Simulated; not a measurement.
**ZrTi2 (P6/mmm): check of PAW against all-electron LAPW in Python**

How well does PAW follow the all-electron answer for ZrTi2 (P6/mmm)? Aim: a check of PAW against all-electron LAPW, for ZrTi2 (P6/mmm), run from a script.

All numbers are computed with an electronic-structure code through its Python package. The levels of theory stand in the script.

## (1) Starting point

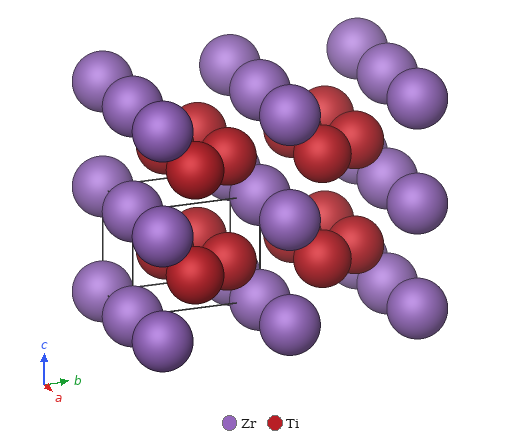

The structure that the script starts from, seen slightly off an axis (zirconium purple, titanium red). 2×2×2 cells are drawn. Atoms on cell faces are repeated.

No structure file is read: the coordinates are typed or built in the script.

## (2) The script

File run_paw_lapw.py:

```python
# -*- coding: utf-8 -*-
"""Checking the PAW result for ZrTi2 with LAPW."""

import dft
import numpy as np

XC = "PBEsol"
KGRID = (7, 7, 9)
OCCUPATIONS = "fermi_dirac"
SMEARING_WIDTH = 0.05
TOLERANCE = 1e-09


def count_gap(report):
    # lowest empty less highest filled band, counting bands; zero where they overlap
    return max(report.get("gap_by_band_count_ev") or 0.0, 0.0)

zrti2 = (
    dft.Lattice.from_parameters(4.72441428, 4.72441428, 3.00344532, alpha=90, beta=90, gamma=120)
    .space_group(191)
    .atom("Zr", [0.0, 0.0, 0.0])
    .atom("Ti", [2 / 3, 1 / 3, 0.5])
)

base = (
    zrti2.calculation()
    .functional(XC)
    .kpoints(*KGRID)
    .occupations(OCCUPATIONS, width=SMEARING_WIDTH)
    .scf(tolerance=TOLERANCE)
    .stress()
    .forces()
    .band_table()
)
variants = {
    "PAW": base.pseudopotentials("paw"),
    "LAPW": base.pseudopotentials("all_electron", lapw=True),
}
# totals differ by the cores that each treatment holds, so compare what does not depend on them
rows = []
for label, variant in variants.items():
    summary = variant.run().report
    levels = np.array(summary["eigenvalues_ev"][0]) - summary["fermi_energy_ev"]
    print(label, "levels at the first k-point near E_F:", np.round(levels[np.abs(levels) < 5], 3))
    rows.append((label, summary["n_electrons"], np.trace(summary["stress_gpa"]) / 3, float(np.abs(summary["forces_ev_ang"]).max()), count_gap(summary)))
print("     treatment  electrons in bands           P GPa  max force component eV/A  gap by band count eV")
for row in rows:
    print(f"{str(row[0]):>14s}  {row[1]:18.1f}  {row[2]:14.3f}  {row[3]:24.4f}  {row[4]:20.3f}")
```

## (3) What the engine is handed

The package turns the script's settings into the engine's input (first run):

```yaml
crystal:
  lattice:
    a: 4.72441428
    b: 4.72441428
    c: 3.00344532
    alpha: 90.0
    beta: 90.0
    gamma: 120.0
  space_group: 191
  atoms:
    - { symbol: Zr, position: [0.0, 0.0, 0.0] }
    - { symbol: Ti, position: [0.6666666666666666, 0.3333333333333333, 0.5] }
kpoints:
  mp_grid:
    grid: [7, 7, 9]
hamiltonian:
  xc: pbesol
  pseudopotentials:
    kind: paw
scf:
  convergence:
    dr2_threshold: 1.0e-09
  occupations:
    method: fermi_dirac
    width: 0.05
output:
  forces: true
  stress: true
  eigenvalues: true
```

## (4) Launch

Started as:

```console
$ python run_paw_lapw.py
```

Log:

```text
DeckWarning: basis.ecutwfc = 420 eV, auto-derived from the records' recommended cutoffs: set by Zr (normal level)
DeckWarning: output.stress: scf.convergence.dr2_threshold = 1e-9 eV is looser than the 3e-10 eV advised for a printed stress (1e-10 eV for each atom of the cell: 3). What an SCF threshold leaves in a stress goes as its square root, and in the free energy as the threshold itself, and one threshold admits the most on a [...]
PAW levels at the first k-point near E_F: [-2.217 -0.984 -0.984 -0.318 -0.318 -0.045  0.871  1.358  1.358]
LAPW levels at the first k-point near E_F: [-2.217 -0.984 -0.984 -0.318 -0.318 -0.045  0.871  1.358  1.358  1.482
  1.482]
     treatment  electrons in bands           P GPa  max force component eV/A  gap by band count eV
           PAW                36.0          -3.960                    0.0000                 0.000
          LAPW                54.0          -3.960                    0.0000                 0.000
```

(Warnings from the package without file and line, shortened.)

Wall time 31 s (1 thread of Arm Neoverse V2, shared host); peak memory 0.58 GiB.

## (5) What changed from run to run

The engine's inputs for the other runs:

Run 2, against run 1:

```diff
@@ -19 +19,2 @@
-    kind: paw
+    kind: all_electron
+    lapw: {}
```

## (6) Run by run

The 2 runs, in the order started:

```csv
run,potentials,energy (eV/atom),pressure (GPa),SCF cycles,CPU time (s)
1,paw,-3025.4465,-3.96,8,3
2,all_electron,-48095.6613,-3.96,12,27
```

Energies are free energies F = E - TS of the smeared occupations. Totals under unlike functionals or potentials can't be compared directly.

## (7) Results

| quantity | value |
| --- | --- |
| runs compared | 2 |
| difference in pressure | 0.00 GPa |

What this shows: PAW gives -3.960 GPa and LAPW -3.960 GPa, 0.000 GPa apart. They took 3.0 and 27.4 s of processor time. The computed bands are complete only to about 0.9 eV above the Fermi level. For a metal this k-point mesh is coarse: on a finer one energies can move by several to tens of meV an atom and pressures by half a GPa or more, differences at one mesh by less. This cell is a computed structure, which may not be the phase found in nature. Pressure is positive in compression; the treatments may keep other shells as core, so totals and counts of electrons can differ.
